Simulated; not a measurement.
**Single-point calculation, with input and output: WSi$_{2}$**

- system: WSi$_{2}$ (I4/mmm, 3 atoms in the cell)
- method: DFT LDA, scalar-relativistic, plane waves, PAW, no spin polarisation

The structure derives from a Materials Project entry. Figures and captions count atoms from 1; the log counts them from 0 in places.

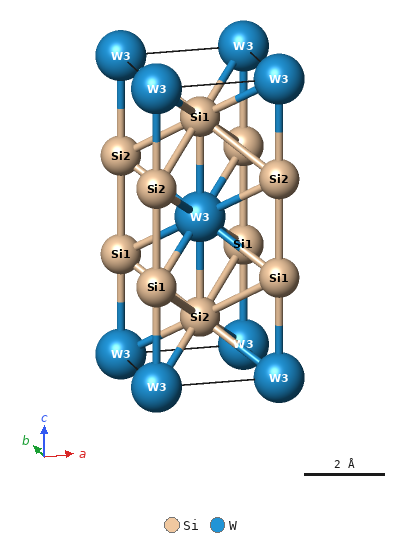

Fig. 1: The structure as given in the input (ball-and-stick view of the cell 2 times as large as that of the calculation, set on its symmetry axes, seen slightly off an axis; atoms are numbered from 1 in the order of the input). An atom can appear more than once, as a periodic image. Near neighbours in the periodic cell (some may lie outside the picture): Si has 5 Si at 2.57 to 2.63 Å and 5 W at 2.61 Å; W has 10 Si at 2.61 Å.

**Input**
```yaml
crystal:
  lattice:
    - [-1.60736667, 1.60736667, 3.90103192]
    - [1.60736667, -1.60736667, 3.90103192]
    - [1.60736667, 1.60736667, -3.90103192]
  atoms:
    - { symbol: Si, position: [0.33498984, 0.33498984, 0.0] }
    - { symbol: Si, position: [0.66501016, 0.66501016, 0.0] }
    - { symbol: W, position: [0.0, 0.0, 0.0] }
basis:
  ecutwfc: 420
kpoints:
  mp_grid: { grid: [8, 8, 8] }
hamiltonian:
  xc: lda
scf:
  occupations: { method: gaussian, width: 0.1 }
output:
  forces: true
  stress: true
  eigenvalues: true
```

Hardware: 8 threads of Intel Xeon (Granite Rapids), 32 GiB of memory available, shared host.

Run as:
```bash
dft run input.yaml --threads 8 --pin off --max-ram 28672MiB --backend cpu --events-out ev --progress --plain --runs-dir out
```

**What the program printed**
```
Engine: dft, x86_64-unknown-linux-gnu
Pseudopotentials: kind: paw
Pseudopotential: Si, paw, valence charge 4, recommended cutoff 420 eV (normal), Si.paw
Pseudopotential: W, paw, valence charge 14, recommended cutoff 420 eV (normal), W.paw
Functional definition: SPW92
  exchange = slater_x
  correlation = pw_c
Crystal: 3 atoms, lattice volume = 40.315 Å³
Basis set: ecut = 420 eV, 785 PW (Γ)
Bands: 15, of which v1, the nominal top of the filled ones, is band 11 counted from 1 (10 counted from 0)
Symmetry: 16 space group operations
Space group: I4/mmm (ITA 139), of the structure as read, at distance tolerance 3.4e-5 Å
k-points: 59 of 512
Non-local potential: Si, projectors of the file, l = 0: 2, l = 1: 2, l = 2: 2
Non-local potential: W, projectors of the file, l = 0: 3, l = 1: 2, l = 2: 2, l = 3: 1
PAW form: soft (Blöchl's): semilocal exchange-correlation on the pseudo side does not see the compensation charge
PAW frozen core: Si, regenerated for the run's functional, and the local potential with it (the file was generated under x = pbe(κ = 0.804, μ = 0.2195149727645171), c = pbe(β = 0.06672455060314922))
PAW frozen core: W, regenerated for the run's functional, and the local potential with it (the file was generated under x = pbe(κ = 0.804, μ = 0.2195149727645171), c = pbe(β = 0.06672455060314922))
PAW one-centre angular grid: Si, 110 points (default); XC on 64 Gauss nodes
PAW one-centre angular grid: W, 590 points (default); XC on 64 Gauss nodes
Initial density: superposition of atomic densities (neutral atoms: chi_scale 0, normalization atom), corrected by the library's trained network
Initial wavefunctions: pseudopotential atomic-orbital guess
Functional: x = slater, c = lda
SCF iter   1: F=—  HF=-11348.453168 eV  |F-HF|=—  |Δ(HF+E_count)|=         —  Δρ=6.70e-3  dr2=1.94e-2  ethr=1.77e-3  ⟨swp⟩=5.0  Hψ=5081  notcnv=0
preconditioner: auto → none  [insulator: Δε(μ)=0.187 eV  Ē_g=8.078 eV  σ=0.100 eV  W_gap=0.69  n_scr=10 (ndim 8)  ℏωp=21.9 eV  f_vac=0.000  D(μ)=0.19/eV (n_scr^D=0)  ε∞_Penn≈8.3]
SCF iter   2: F=—  HF=-11348.449064 eV  |F-HF|=—  |Δ(HF+E_count)|=   4.10e-3  Δρ=2.78e-3  dr2=1.70e-3  ethr=8.83e-5  ⟨swp⟩=1.1  Hψ=1365  notcnv=0
SCF iter   3: F=—  HF=-11348.448811 eV  |F-HF|=—  |Δ(HF+E_count)|=   2.52e-4  Δρ=6.19e-4  dr2=8.28e-5  ethr=7.72e-6  ⟨swp⟩=2.3  Hψ=1161  notcnv=0
SCF iter   4: F=—  HF=-11348.448809 eV  |F-HF|=—  |Δ(HF+E_count)|=   2.46e-6  Δρ=6.63e-5  dr2=1.66e-6  ethr=3.76e-7  ⟨swp⟩=2.3  Hψ=1170  notcnv=0
SCF iter   5: F=—  HF=-11348.448809 eV  |F-HF|=—  |Δ(HF+E_count)|=   3.12e-7  Δρ=2.20e-5  dr2=1.03e-7  ethr=7.55e-9  ⟨swp⟩=2.0  Hψ=1275  notcnv=0
SCF iter   6: F=-11348.448809 eV  HF=-11348.448809 eV  |F-HF|=2.76e-10  |Δ(HF+E_count)|=   5.59e-9  Δρ=5.08e-6  dr2=3.32e-9  ethr=4.55e-10  ⟨swp⟩=4.9  Hψ=3478  notcnv=0
SCF 1 converged in 6 iterations: F = -11348.448809 eV  dr2 = 3.32e-9
  greatest PAW one-centre occupation: 1.000 electrons in one spin orbital (limit 2), on the W atom at site 2 (counted from 0), in its partial waves of l = 0
SCF converged after 6 iterations
Free energy (F): -11348.448809 eV
Harris-Foulkes:  -11348.448809 eV  (|F-HF|=2.76e-10)
Internal energy: -11348.447626 eV  (E = F + TS)
E sigma→0 (E₀):  -11348.448217 eV
Entropy (-TS):   -0.001183 eV (-0.394 meV/atom)
Fermi energy:    16.391784 eV
--- Per-component energies (eV) ---
  E_band       = -84.740886
  E_kinetic    = 542.653002
  E_local      = -954.348177  (includes V_loc(G=0)·N_el)
  E_nonlocal   = 58.704235
  E_hartree    = 372.416409
  E_xc         = -379.757419
  E_vxc        = -339.902106  (∫ρ·V_xc dr)
  E_paw        = -9282.277929  (= ΣΔE_a)
  E_vpaw       = -136.680869  (= ΣTr[D̂ρ^β])
  E_aug_tail   = -0.000063  (compensation charges beyond the density's cutoff)
  E_ewald      = -1706.289499
  E_core_change = 0.451814  (= ΣΔE_core)
  E_smearing   = -0.001183  (= −TS)
  E_closure    = 0.000000  (closes the sum)
  Σ components = -11348.448809   (vs F -11348.448809, Δ=0.00e0)
--- Forces (eV/Å), atoms counted from 1 ---
  atom   1  Si     0.00000000     0.00000000     0.04672163
  atom   2  Si    -0.00000000    -0.00000000    -0.04672163
  atom   3  W     -0.00000000    -0.00000000    -0.00000000
  max |Σ_I F_I| component: 6.94e-18 eV/Å
--- Stress (GPa, compression-positive) ---
       -5.374177       0.000000      -0.000000
        0.000000      -5.374177       0.000000
       -0.000000       0.000000      -4.229277
  P = ⅓ Tr σ = -4.9925 GPa (-49.925 kbar)
--- Band table (eV; the first three rows and the last of 59) ---
  k-point 0: bands = ["-57.2397", "-21.5331", "-21.5029", "-21.5029", "2.4848", "9.6890", "12.8550", "13.1633", "13.6640", "13.6640", "17.0900", "19.2452", "19.5402", "19.5826", "19.5826"]
  k-point 1: bands = ["-57.2375", "-21.5339", "-21.5305", "-21.5271", "2.9850", "10.1244", "11.7983", "12.6166", "13.2906", "14.7297", "15.1718", "18.8436", "19.9117", "19.9295", "20.5650"]
  k-point 2: bands = ["-57.2321", "-21.6039", "-21.5965", "-21.5131", "4.3648", "10.6661", "11.0283", "11.0437", "13.2983", "13.7252", "14.6436", "19.6251", "19.6323", "20.2738", "20.6456"]
  k-point 58: bands = ["-57.2395", "-21.5509", "-21.5042", "-21.5042", "4.7937", "5.5135", "12.6508", "13.9279", "15.6914", "15.6914", "16.0021", "16.0021", "17.2699", "21.0868", "21.3147"]
```

**Summary**

| quantity | value |
| --- | --- |
| outcome | converged |
| space group (tolerance 0.01 Å) | I4/mmm (139) |
| electrons treated | 22 |
| free energy | −11348.4488 eV |
| Fermi energy | 16.392 eV |
| gap on the k-point mesh | none (metallic) |
| pressure | −4.99 GPa |
| largest force (length of the vector) | 0.047 eV/Å |
| peak memory | 0.42 GiB |

**Notes**

Spin–orbit coupling is left out, which matters for W.

Run time: the LDA single point behind this (3 atoms in its input) took 0.42 s (wall time) on 8 threads of Intel Xeon 6975P-C (Granite Rapids). The machine was shared with other jobs. The program was a development build.
